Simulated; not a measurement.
# H_i (bond centre, by F) in KF (Fm-3m), charge +1, part 2 of 2

How does the lattice of KF (Fm-3m) respond to H_i (bond centre, by F) at charge +1, and which states lie at the filling edge? The model is a cell of 54 host atoms with 1 H put in.

Plane-wave PAW DFT, PBEsol and HSE06; relaxation and single points of a defect supercell at fixed charge in a uniform background.

So far. Step 2 (Geometry, PBEsol): Among the atoms that came to bonding distance: F12–H55 1.15 Å (from 2.97).

## (3) Relaxation, HSE06

Level of this step: plane-wave PAW DFT, HSE06; relaxation of all atoms of a supercell at fixed charge in a uniform background; PAW set soft_1.

A change of functional changes the forces, most of all where a carrier localises, so the structure is relaxed again under HSE06.

The sampling is now the zone centre alone.

The input, qp1.hrelax/input.yaml:

```yaml
crystal:
  checkpoint: "../qp1.relax.run"
  host: checkpoint
total_charge: 1
basis:
  ecutwfc: 420
  xc_grid: 2
hamiltonian:
  xc: hse06
  pseudopotentials: { kind: paw, paw: { folder: soft_1 } }
kpoints:
  mp_grid: { grid: [1, 1, 1] }
scf:
  occupations: { method: fixed }
  max_iter: 100
output:
  forces: true
  charged_corrections:
    epsilon: 2.02
    static_epsilon: 6.21
    defect_position: [0.416667, 0.583333, 0.583333]
relax:
  f_tol: 0.03
  max_steps: 40
  escape_saddle: false
checkpoint:
  read: "../qp1.relax.run"
  write: "../qp1.hrelax.run"
  compress: false
  write_wavefunctions: true
  write_every: 100000
```

Launch:

```console
$ dft run input.yaml --threads 4 --pin off --max-ram 14131MiB --backend cpu --events-out ev --progress --plain --runs-dir out
```

Numbers of over 12 decimals in the logs are rounded to 6 here.

Output:

```text
[...]
Warning: checkpoint.read: hamiltonian.xc differs: saved pbesol, current hse06; the SCF iterates under this deck's functional from the saved state
crystal.checkpoint: the structure is that of <dir>, a `relax` run, at its step 15: its result, under pbesol at a charge of 1 e; 55 atoms read, 0 with a starting moment; this deck's functional is hse06; crystal.structure_sha256 for this input is
exact exchange: scf.exx.singularity resolves to wigner_seitz, which cuts the screened interaction at the faces of the exchange supercell's Wigner-Seitz cell, so that each pair interacts once, at the shortest of its separations (the periodic images that this [...]
[...]
davidson cushion auto → on  (no smearing: the cushion is to keep the highest requested band from converging to the state above it; pin scf.eigensolver.cushion to override)
Crystal: 55 atoms, lattice volume = 1009.949 Å³
Basis set: ecut = 420 eV, 19795 PW (Γ), exchange–correlation on 160×160×160 points (8 copies of the dense FFT grid, shifted against one another)
Bands: 271, of which v1, the nominal top of the filled ones, is band 216 counted from 1 (215 counted from 0)
Symmetry: 1 space group operations
[...]
k-points: 1
[...]
SCF iter   7: F=-63437.269550 eV  HF=-63437.269549 eV  |F-HF|=1.03e-7  |Δ(HF+E_count)|=   5.04e-7  Δρ=3.95e-6  dr2=4.51e-8  ethr=4.83e-11  ⟨swp⟩=6.0  Hψ=1032  notcnv=0
SCF 1 converged in 7 iterations: F = -63437.269550 eV  dr2 = 4.51e-8
[...]
Exchange kernel: α = 0.2500, screened, ω = 0.2079 Å⁻¹, Wigner–Seitz truncation, v(0) = 920.7640 eV·Å³, q-mesh 1×1×1, nearest image of the exchange supercell L = 11.26 Å, pair-density grid 45×45×45, without the augmentation charges, whose exchange is taken in [...]
Frozen-core exchange: fock
[...]
SCF iter   1: F=—  HF=-63456.250386 eV  |F-HF|=—  |Δ(HF+E_count)|=         —  Δρ=7.33e-3  dr2=6.85e-1  ethr=7.32e-5  ⟨swp⟩=5.0  Hψ=1492  notcnv=0
eigensolver tolerance schedule calibrated: the retry pair's looser diagonalisation under-reported the residual by θ = 0.49 (0.16/decade); [...]
SCF iter   2: F=—  HF=-63456.070309 eV  |F-HF|=—  |Δ(HF+E_count)|=   1.80e-1  Δρ=5.64e-3  dr2=1.13e-1  ethr=5.85e-5  ⟨swp⟩=4.0  Hψ=856  notcnv=0
[...]
SCF iter   7: F=-63456.122443 eV  HF=-63456.122449 eV  |F-HF|=5.90e-6  |Δ(HF+E_count)|=   7.44e-4  Δρ=3.97e-5  dr2=1.92e-5  ethr=3.89e-9  ⟨swp⟩=5.0  Hψ=1094  notcnv=0
SCF 2 stopped early in 7 iterations: F = -63456.122443 eV  dr2 = 1.92e-5
  Residual-converged pass: ⟨swp⟩=3.0  Hψ=660  notcnv=0  max |occ|·‖R‖ = 5.8e-6 eV (tolerance 6.7e-6 eV)  dr2=1.92e-5  dr2_onsite=1.03e-6  max |Δocc| = 0.0e0
hybrid outer 1: dexx = +1.033e-1 eV, tail = 1.79e-4 eV
SCF iter   1: F=—  HF=-63456.123839 eV  |F-HF|=—  |Δ(HF+E_count)|=         —  Δρ=8.94e-5  dr2=5.40e-5  ethr=2.07e-7  ⟨swp⟩=4.0  Hψ=694  notcnv=0
[...]
SCF iter   4: F=-63456.123824 eV  HF=-63456.123824 eV  |F-HF|=2.77e-8  |Δ(HF+E_count)|=   1.71e-8  Δρ=2.24e-6  dr2=3.03e-8  ethr=2.47e-11  ⟨swp⟩=4.0  Hψ=767  notcnv=0
SCF 3 converged in 4 iterations: F = -63456.123824 eV  dr2 = 3.03e-8
[...]
hybrid outer 2: dexx = +2.195e-6 eV, tail = 1.16e-7 eV, Δε = 2.24e-3 eV (about 6.16e-5 eV left of the loop's levels), ΔF = 2.45e-3 eV/Å (tail 2.48e-4)
relax step   1: F+E_penalty+E_count = -63456.12382513 eV  Δ(F+E_penalty+E_count) = +0.000e0 eV  max|allowed force component| = 2.552e-1 eV/Å  Δτ_max = 0.0000 Å  (18 SCF iters, accepted)
[...]
relax step   2: F+E_penalty+E_count = -63456.12785527 eV  Δ(F+E_penalty+E_count) = -4.030e-3 eV  max|allowed force component| = 9.712e-2 eV/Å  Δτ_max = 0.0421 Å  (12 SCF iters, dr2 threshold 4.07e-6 eV, accepted)
[...]
relax step   3: F+E_penalty+E_count = -63456.13081774 eV  Δ(F+E_penalty+E_count) = -2.962e-3 eV  max|allowed force component| = 2.347e-2 eV/Å  Δτ_max = 0.0163 Å  (13 SCF iters, accepted)
hybrid SCF converged: 3 outer / 13 inner (+0 warm-up), last move |dexx| = 2.41e-9 eV, tail = 2.99e-9 eV
Stability not checked: this state was not tested for a lower state beside it, because the functional holds exact exchange (a hybrid, or Hartree-Fock), whose exchange loop this test does not read (fock_operator; see scf.lower_state_search)
Free energy (F): -63456.130818 eV
[...]
Internal energy: -63456.130818 eV  (E = F + TS)
E sigma→0 (E₀):  -63456.130818 eV
Fermi energy:    0.114130 eV
[...]
--- Forces (eV/Å), atoms counted from 1 ---
  atom   1  K     -0.00211309    -0.00006028     0.00245590
  atom   2  F      0.00008652     0.00021375    -0.00364807
  [... 9 atoms left out ...]
  atom  12  F      0.01793198    -0.00025941    -0.01758390
  [... 3 atoms left out ...]
  atom  16  F      0.00573047    -0.01517928     0.00533406
  [... 11 atoms left out ...]
  atom  28  F     -0.01767322     0.00026361     0.01799921
  [... 1 atom left out ...]
  atom  30  F      0.00579095     0.01584181     0.00548091
  [... 2 atoms left out ...]
  atom  33  K      0.00227869     0.01083522    -0.00193217
  atom  34  F     -0.00090489     0.00009400     0.00833634
  atom  35  K     -0.02173438    -0.00014383    -0.01983479
  [... 11 atoms left out ...]
  atom  47  K      0.00257940    -0.01067632    -0.00243681
  [... 3 atoms left out ...]
  atom  51  K      0.00185328    -0.00007557    -0.00247783
  [... 3 atoms left out ...]
  atom  55  H     -0.00103518     0.00009626    -0.00306574
  max |Σ_I F_I| component: 2.07e-4 eV/Å
--- Charged-cell corrections in eV (Makov–Payne, q = +1.000 e, ε = 6.210) ---
[...]
E_corr1          = +0.333762  (monopole, q²α_M/2εL)
[...]
--- Band table (eV) ---
[...]
guard bands above this table: 25 of the run's 271 bands. The solve was not asked for them (output.publish_guard_bands: true or output.eigenvalues: true publishes all)
--- Relaxed structure (3 steps of the walk, 3 accepted, 0 SCFs on fresh bases) ---
  F+E_penalty+E_count = -63456.13081774 eV   max|allowed force component| = 2.347e-2 eV/Å
  atoms:
    - { symbol: K, position: [-0.005840, 0.002677, 0.004901] }
    - { symbol: F, position: [0.169306, 0.175755, 0.157631] }
    [... 9 atoms left out ...]
    - { symbol: F, position: [0.233910, 0.502697, 0.765168] }
    [... 3 atoms left out ...]
    - { symbol: F, position: [0.171052, 0.839066, 0.500484] }
    [... 11 atoms left out ...]
    - { symbol: F, position: [0.436201, 0.502723, 0.562834] }
    [... 1 atom left out ...]
    - { symbol: F, position: [0.498555, 0.511545, 0.827987] }
    [... 2 atoms left out ...]
    - { symbol: K, position: [0.326020, 0.671796, 0.334814] }
    - { symbol: F, position: [0.510833, 0.843217, 0.488229] }
    - { symbol: K, position: [0.334777, 0.713342, 0.664285] }
    [... 11 atoms left out ...]
    - { symbol: K, position: [0.664253, 0.333566, 0.673015] }
    [... 3 atoms left out ...]
    - { symbol: K, position: [0.670615, 0.673032, 0.328441] }
    [... 3 atoms left out ...]
    - { symbol: H, position: [0.335091, 0.502734, 0.663961] }
```

Elapsed: 4.5 min, on 4 threads of Arm Neoverse V2, shared host; peak memory 2.1 GiB.

The steps of the relaxation:

```csv
step,energy less that of the first step (eV),largest force component (eV/Å)
1,0.0000,0.2552
2,-0.0040,0.0971
3,-0.0070,0.0235
```

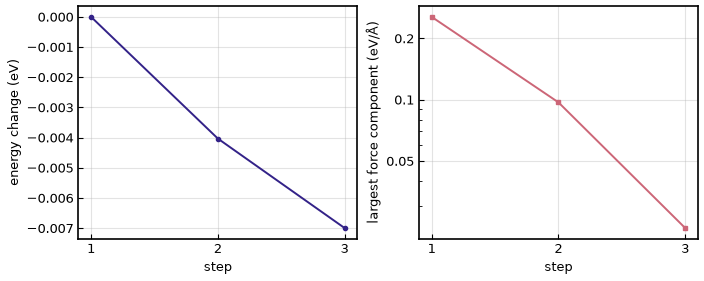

Energy and largest force along the relaxation.

The atoms that moved most (Å):

```csv
atom,dx,dy,dz,length
K7,0.002,0.000,0.027,0.027
K13,-0.026,0.000,-0.002,0.026
F28,0.019,0.000,-0.017,0.026
K51,-0.004,0.000,-0.020,0.021
K45,0.019,0.000,0.004,0.020
F38,0.009,0.000,0.014,0.017
F50,-0.013,0.000,-0.010,0.016
K39,-0.010,0.000,0.010,0.014
```

The largest force component ends at 0.0235 eV/Å, within the tolerance of 0.03 eV/Å. The energy fell by 0.01 eV.

Neighbours of H55 at the end:

```csv
atom,distance (Å)
F28,1.139
F12,1.140
K35,2.372
K29,2.373
K33,3.241
K47,3.241
K17,3.243
K25,3.243
F30,3.252
F10,3.252
F16,3.253
F24,3.253
```

## (4) Single point on the relaxed structure

The energy is taken again at one point at (¼, ¼, ¼), on the same structure. This run also reports how far each state near the gap is spread.

The sampling is now one point at (¼, ¼, ¼).

The input, qp1.hybq/input.yaml:

```yaml
crystal:
  checkpoint: "../qp1.hrelax.run"
  host: checkpoint
total_charge: 1
basis:
  ecutwfc: 420
  xc_grid: 2
hamiltonian:
  xc: hse06
  pseudopotentials: { kind: paw, paw: { folder: soft_1 } }
kpoints:
  mp_grid: { grid: [1, 1, 1], shift: [0.25, 0.25, 0.25] }
scf:
  occupations: { method: fixed }
  max_iter: 100
output:
  forces: true
  charged_corrections:
    epsilon: 2.02
    static_epsilon: 6.21
    defect_position: [0.416667, 0.583333, 0.583333]
  eigenvalues: true
  eigenstates: { localisation: true }
  populations: true
checkpoint:
  read: "../qp1.hrelax.run"
  write: "../qp1.hybq.run"
  compress: false
  write_wavefunctions: false
  write_every: 100000
```

Output:

```text
[...]
Warning: kpoints.mp_grid.shift: disabling space-group detection — at a shift other than 0 and half a step a hybrid functional's run that is held to the crystal's symmetry can end above its lowest state, and by default nothing tells of it, so the full k-mesh [...]
[...]
Crystal: 55 atoms, lattice volume = 1009.949 Å³
Basis set: ecut = 420 eV, 19795 PW (Γ), exchange–correlation on 160×160×160 points (8 copies of the dense FFT grid, shifted against one another)
Bands: 271, of which v1, the nominal top of the filled ones, is band 216 counted from 1 (215 counted from 0)
Symmetry: 1 space group operations
k-points: 1
[...]
Stability of the state it starts from, as read at its close in the unpolarized treatment: not read, because the functional holds exact exchange (a hybrid, or Hartree-Fock), whose exchange loop this test does not read (fock_operator)
[...]
[... 3 atoms left out ...]
  atom  51  K      0.00185301    -0.00013859    -0.00268523
  [... 3 atoms left out ...]
  atom  55  H     -0.00102575     0.00009633    -0.00307547
  max |Σ_I F_I| component: 5.37e-5 eV/Å
--- Charged-cell corrections in eV (Makov–Payne, q = +1.000 e, ε = 2.020 of the electrons, 6.210 with the ions) ---
[...]
E_corr1          = +1.026070  (monopole, q²α_M/2εL)
  F Makov-Payne    = n/a  (the rows are of the electrons' constant alone; dft place-levels tells what screens the charge)
[...]
--- Band table (eV) ---
[...]
--- Löwdin populations: 55 sites ---
  site symbol       q [e]
     0      K      8.1255
     1      F      7.8030
  [... 9 atoms left out ...]
    11      F      7.6049
  [... 3 atoms left out ...]
    15      F      7.8027
  [... 11 atoms left out ...]
    27      F      7.6045
  [... 1 atom left out ...]
    29      F      7.8026
  [... 2 atoms left out ...]
    32      K      8.1238
    33      F      7.8038
    34      K      8.1159
  [... 11 atoms left out ...]
    46      K      8.1238
  [... 3 atoms left out ...]
    50      K      8.1190
  [... 3 atoms left out ...]
    54      H      0.5652
  spilling = 0.004223 (of n_electrons = 432.000000)
[key lines of the parts left out:]
Free energy (F): -63456.138499 eV
Fermi energy:    0.091502 eV
```

The job ended after 4.5 min (4 threads; peak memory 2.6 GiB).

Under HSE06 at one point at (¼, ¼, ¼) the largest force component on this structure is 0.02 eV/Å.

From eigenstates.tsv, first k-point; energies on the run's zero. The participation number counts the atoms that a state is spread over, of 55; bands count from 0.

```csv
spin,band,energy (eV),occupation,participation,largest share on,share
both,210,0.031,2.00,15.8,F36,0.13
both,211,0.043,2.00,9.6,F36,0.20
both,212,0.054,2.00,19.4,F36,0.08
both,213,0.073,2.00,17.7,F20,0.08
both,214,0.073,2.00,19.0,F36,0.10
both,215,0.091,2.00,17.6,F52,0.08
both,216,8.391,0.00,47.3,F12,0.04
both,217,9.694,0.00,44.7,F12,0.04
both,218,9.870,0.00,18.6,F28,0.10
both,219,10.353,0.00,41.9,K5,0.04
both,220,10.537,0.00,49.3,K29,0.03
```

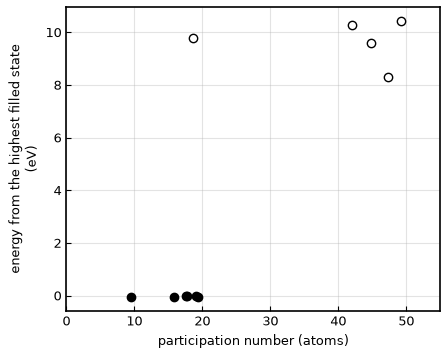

States next to the filling edge at the first k-point: energy against spread. Filled marks are occupied, open marks empty.

Under HSE06 at one point at (¼, ¼, ¼), the highest filled state is spread over 18 of 55 atoms, and the lowest empty one, 8.30 eV above it, is spread over 47 of 55 atoms.

Valence electrons by atom (Löwdin), nearest atoms first, with the excess over far atoms of the same element, which can also hold differences between inequivalent host sites (the log counts sites from 0):

```csv
atom,distance from the centre (Å),electrons,excess
F28,0.94,7.604,-0.199
H55,1.29,0.565,-
K35,1.72,8.116,-0.009
F12,2.25,7.605,-0.198
F30,2.94,7.803,0.000
F16,2.96,7.803,0.000
K47,2.97,8.124,-0.001
K33,2.99,8.124,-0.001
```

From the caveats of place-levels on the HSE06 run of this state at one point at (¼, ¼, ¼), each cut to its opening words:

- charge +1: how wide its charge is, is not read beside other atoms or cores, and a band state would take no correction
- charge +1: its alignment with the host at atomic sites is doubtful: the cell is too small to show whether the defect's potential has decayed: take a larger one
- charge +1: the far atoms show a dipole or second moment of the defect's charge, for which the correction takes or leaves out 0.285 eV: further moments aren't read, and [...]

## (5) What came out

```json
{"charge": "+1", "total moment": "none, the run has no spin polarisation", "energy gained in the first finished relaxation of this state as set up": "4.63 eV, from the start as set up", "largest displacement from the places given at the start (HSE06)": "1.32 Å, counted against the far atoms", "neighbours of H55 (HSE06)": "F 1.14, F 1.14, K 2.37, K 2.37, K 3.24, K 3.24, K 3.24, K 3.24, F 3.25, F 3.25, F 3.25, F 3.25 Å", "correction by place-levels, image charge and alignment (HSE06)": "0.36 eV", "highest filled state at the first k-point": "spread over 18 of 55 atoms", "lowest empty state at the first k-point": "8.30 eV above it, spread over 47 of 55 atoms"}
```

What this shows: At charge +1 the cell relaxes by 4.63 eV from its start (a figure that depends in part on that start) in its first finished relaxation; after the last one (HSE06) atoms stand up to 1.32 Å from the places given at the start; at the first k-point the highest filled state is spread over 18 of 55 atoms and the lowest empty one lies 8.30 eV above it. place-levels (HSE06) holds charge +1 at 0 μB, and puts (+1/0) at 6.53 eV (no change of the lowest state) above the valence top, with a gap of 8.29 eV. The energy fell by 4.632 eV from the randomly displaced start; against the sites as typed, H55 ends farthest off, by 1.29 Å, once the mean shift is taken out. H55 ends 1.28 Å from where it was put, so the defect's name tells the start alone. Under HSE06, first to last step the energy falls by 0.007 eV; the largest move, 0.027 Å, is that of K7. Keep in mind: one k-point off the zone centre stands for the whole zone.

[Logs are printed without paths, hosts, clocks, repeated set-up lines and the standing remarks that a program may print on its own settings, such as how far it seeks lower states.]

[Hosts, paths, dates, database ids (printed as entryN), source tags and the programs' standing remarks are cut or masked in the printed files.]

[A defect's name tells the site on which it was built; relaxed atoms can leave that site.]

[For some hosts the program warned that the k-mesh of the response run may be too coarse for force constants and the static dielectric constant; such warnings are not shown here.]
